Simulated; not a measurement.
Run report: ZrS$_{2}$ (charge −0.25), single-point calculation

ZrS$_{2}$ (P-3m1, 3 atoms in the cell, total charge −0.25), computed with DFT PBE, scalar-relativistic, plane waves, PAW, no spin polarisation.

The structure derives from a Materials Project entry. Figures and captions count atoms from 1; the log counts them from 0 in places.

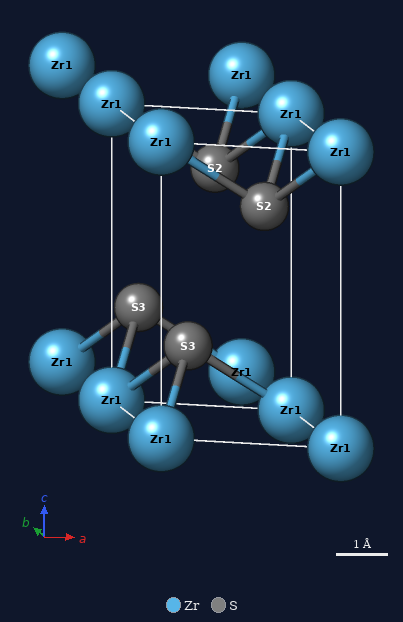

Fig. 1: The structure as given in the input (ball-and-stick view of the cell of the calculation, repeated 1 × 2 × 1, seen slightly off an axis; atoms are numbered from 1 in the order of the input). Near neighbours in the crystal (not all of them lie inside the picture): Zr has 6 S at 2.57 Å; S has 3 Zr at 2.57 Å.

**Key numbers**

| quantity | value |
| --- | --- |
| outcome | converged |
| space group (tolerance 0.01 Å) | P-3m1 (164) |
| electrons treated | 24.250 |
| free energy | −5990.7234 eV |
| Fermi energy | 7.818 eV |
| gap on the k-point mesh | none (metallic) |
| pressure | −0.58 GPa |
| largest force (length of the vector) | 0.249 eV/Å |
| hardware | 2 threads of Intel Xeon @ 2.50GHz (Skylake/Cascade Lake), 32 GiB of memory available, shared host |
| wall time | 20 s (CPU time 37 s) |
| peak memory | 0.44 GiB |

**The input**
```yaml
crystal:
  lattice:
    - [3.6913825498, 0.0, 0.0]
    - [-1.8456912749, 3.1968310632, 0.0]
    - [0.0, 0.0, 6.04107701]
  atoms:
    - { symbol: Zr, position: [0.0, 0.0, 0.0] }
    - { symbol: S, position: [0.66666667, 0.33333333, 0.76209003] }
    - { symbol: S, position: [0.33333333, 0.66666667, 0.23790997] }
total_charge: -0.25
basis:
  ecutwfc: 420
  fft_grid_basis: typed
kpoints:
  mp_grid: { grid: [9, 9, 6] }
hamiltonian:
  xc: pbe
scf:
  occupations: { method: gaussian, width: 0.05 }
output:
  forces: true
  stress: true
  eigenvalues: true
  bader: true
  write_density: true
  volumetric_format: npy
```

Command:
```bash
dft run input.yaml --threads 2 --pin off --max-ram 4096MiB --backend cpu --events-out ev --progress --plain --runs-dir out
```

**What the program printed**
```
Engine: dft, x86_64-unknown-linux-gnu
Pseudopotentials: kind: paw
Pseudopotential: Zr, paw, valence charge 12, recommended cutoff 420 eV (normal), Zr.paw
Pseudopotential: S, paw, valence charge 6, recommended cutoff 420 eV (normal), S.paw
Functional definition: PBE
  parameter kappa = 0.804
  parameter beta = 0.06672455060314922
  exchange = pbe_x(kappa = kappa, mu = beta*pi^2/3)
  correlation = pbe_c(beta = beta)
Crystal: 3 atoms, lattice volume = 71.289 Å³
Basis set: ecut = 420 eV, 1389 PW (Γ), exchange–correlation on 50×50×90 points (8 copies of the dense FFT grid, shifted against one another)
Bands: 17, of which v1, the nominal top of the filled ones, is band 12 counted from 1 (11 counted from 0)
Symmetry: 12 space group operations
Space group: P-3m1 (ITA 164), of the structure as read, at distance tolerance 4.1e-5 Å
k-points: 62 of 486
Non-local potential: Zr, projectors of the file, l = 0: 3, l = 1: 2, l = 2: 2, l = 3: 2
Non-local potential: S, projectors of the file, l = 0: 2, l = 1: 2, l = 2: 2
PAW form: soft (Blöchl's): semilocal exchange-correlation on the pseudo side does not see the compensation charge
PAW one-centre angular grid: Zr, 590 points (default); XC on 64 Gauss nodes
PAW one-centre angular grid: S, 110 points (default); XC on 64 Gauss nodes
Initial density: superposition of atomic densities (neutral atoms scaled as one to the charged cell's electrons: chi_scale 0, normalization atom), corrected by the library's trained network
Initial wavefunctions: pseudopotential atomic-orbital guess
Functional: x = pbe(κ = 0.804, μ = 0.2195149727645171), c = pbe(β = 0.06672455060314922)
SCF iter   1: F=—  HF=-5990.797107 eV  |F-HF|=—  |Δ(HF+E_count)|=         —  Δρ=1.19e-2  dr2=3.08e-1  ethr=1.77e-3  ⟨swp⟩=5.4  Hψ=5759  notcnv=0
preconditioner: auto → LDOS  [metal: Δε(μ)=0.045 eV  Ē_g=8.437 eV  σ=0.050 eV  W_gap=0.48  n_scr=22 (ndim 8)  ℏωp=17.7 eV  f_vac=0.029  D(μ)=0.99/eV (n_scr^D=2)  β→1.0]
SCF iter   2: F=—  HF=-5990.757868 eV  |F-HF|=—  |Δ(HF+E_count)|=   3.92e-2  Δρ=9.02e-3  dr2=1.77e-1  ethr=1.27e-3  ⟨swp⟩=3.7  Hψ=2554  notcnv=0  defer=39
SCF iter   3: F=—  HF=-5990.723342 eV  |F-HF|=—  |Δ(HF+E_count)|=   3.45e-2  Δρ=1.20e-3  dr2=1.71e-3  ethr=7.30e-4  ⟨swp⟩=2.0  Hψ=1657  notcnv=0  defer=39
SCF iter   4: F=—  HF=-5990.723367 eV  |F-HF|=—  |Δ(HF+E_count)|=   2.53e-5  Δρ=3.83e-4  dr2=1.16e-4  ethr=7.04e-6  ⟨swp⟩=2.0  Hψ=1518  notcnv=0  defer=39
SCF iter   5: F=—  HF=-5990.723422 eV  |F-HF|=—  |Δ(HF+E_count)|=   5.49e-5  Δρ=1.45e-4  dr2=1.79e-5  ethr=4.80e-7  ⟨swp⟩=2.0  Hψ=1637  notcnv=0  defer=39
SCF iter   6: F=—  HF=-5990.723415 eV  |F-HF|=—  |Δ(HF+E_count)|=   6.84e-6  Δρ=2.93e-5  dr2=2.91e-7  ethr=7.37e-8  ⟨swp⟩=2.0  Hψ=1559  notcnv=0  defer=39
SCF iter   7: F=-5990.723416 eV  HF=-5990.723416 eV  |F-HF|=2.97e-10  |Δ(HF+E_count)|=   8.03e-7  Δρ=4.38e-6  dr2=1.79e-8  ethr=4.12e-10  ⟨swp⟩=7.8  Hψ=4982  notcnv=0
SCF 1 converged in 7 iterations: F = -5990.723416 eV  dr2 = 1.79e-8
  greatest PAW one-centre occupation: 0.995 electrons in one spin orbital (limit 2), on the Zr atom at site 0 (counted from 0), in its partial waves of l = 0
SCF converged after 7 iterations
Free energy (F): -5990.723416 eV
Harris-Foulkes:  -5990.723416 eV  (|F-HF|=2.97e-10)
Internal energy: -5990.722267 eV  (E = F + TS)
E sigma→0 (E₀):  -5990.722842 eV
Entropy (-TS):   -0.001149 eV (-0.383 meV/atom)
Fermi energy:    7.817782 eV
--- Per-component energies (eV) ---
  E_band       = -175.141939
  E_kinetic    = 550.394549
  E_local      = -1388.330838  (includes V_loc(G=0)·N_el)
  E_nonlocal   = 135.354937
  E_hartree    = 493.498150
  E_xc         = -359.182214
  E_vxc        = -369.986934  (∫ρ·V_xc dr)
  E_paw        = -4154.173598  (= ΣΔE_a)
  E_vpaw       = -89.573154  (= ΣTr[D̂ρ^β])
  E_aug_tail   = 0.000028  (compensation charges beyond the density's cutoff)
  E_ewald      = -1268.283280
  E_smearing   = -0.001149  (= −TS)
  E_closure    = -0.000000  (closes the sum)
  E_deformation_potential = -3.432249  (in the stress; not in F)
  Σ components = -5990.723416   (vs F -5990.723416, Δ=0.00e0)
--- Forces (eV/Å), atoms counted from 1 ---
  atom   1  Zr     0.00000000    -0.00000000     0.00000000
  atom   2  S     -0.00000000     0.00000000    -0.24861329
  atom   3  S     -0.00000000    -0.00000000     0.24861329
  max |Σ_I F_I| component: 1.85e-17 eV/Å
--- Stress (GPa, compression-positive) ---
       -1.843665       0.000000       0.000000
        0.000000      -1.843665       0.000000
        0.000000       0.000000       1.953461
  P = ⅓ Tr σ = -0.5780 GPa (-5.780 kbar)
--- Band table (eV; the first three rows and the last of 62) ---
  k-point 0: bands = ["-42.2987", "-20.3543", "-20.2417", "-20.2417", "-6.1432", "-4.7383", "2.2090", "3.7065", "3.7065", "6.3450", "6.3450", "6.3692", "8.1310", "8.1310", "8.9521", "11.4964", "11.4964"]
  k-point 1: bands = ["-42.2987", "-20.3544", "-20.2417", "-20.2417", "-6.1028", "-4.8048", "2.3816", "3.7136", "3.7136", "5.9926", "6.3196", "6.3196", "8.1241", "8.1241", "9.0748", "11.5679", "11.5679"]
  k-point 2: bands = ["-42.2987", "-20.3546", "-20.2417", "-20.2417", "-6.0087", "-4.9496", "2.8151", "3.7280", "3.7280", "5.2473", "6.2697", "6.2697", "8.1101", "8.1101", "9.2223", "11.7174", "11.7174"]
  k-point 61: bands = ["-42.2787", "-20.4150", "-20.4150", "-20.2913", "-4.8974", "-4.8974", "3.0412", "3.0412", "3.4012", "4.5689", "4.7028", "4.7028", "8.8450", "9.4493", "9.4493", "12.0293", "12.0293"]
--- Bader charges: 3 sites ---
  site symbol  charge [e]  shift [e]
     0     Zr      1.9833     0.0012
     1      S     -1.1166     0.0006
     2      S     -1.1166     0.0006
  estimated error of the sums over rays = 7.4e-4 e
```

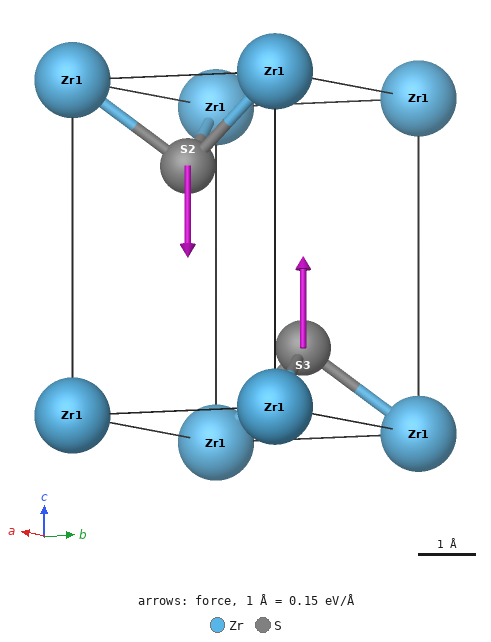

Fig. 2: Forces on the atoms as pink arrows (ball-and-stick view of the cell of the calculation, seen at an oblique angle; atoms are numbered from 1 in the order of the input). The largest act on S2, S3 (0.25 eV/Å). The geometry is not a stationary point of this energy.

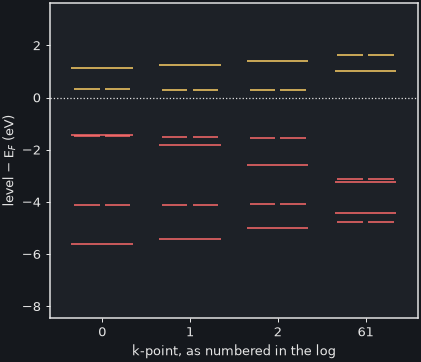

Fig. 3: Kohn–Sham levels near the Fermi level (dotted) at the few k-points that the log prints; levels within 0.02 eV of each other stand side by side. The system is metallic on the full mesh.
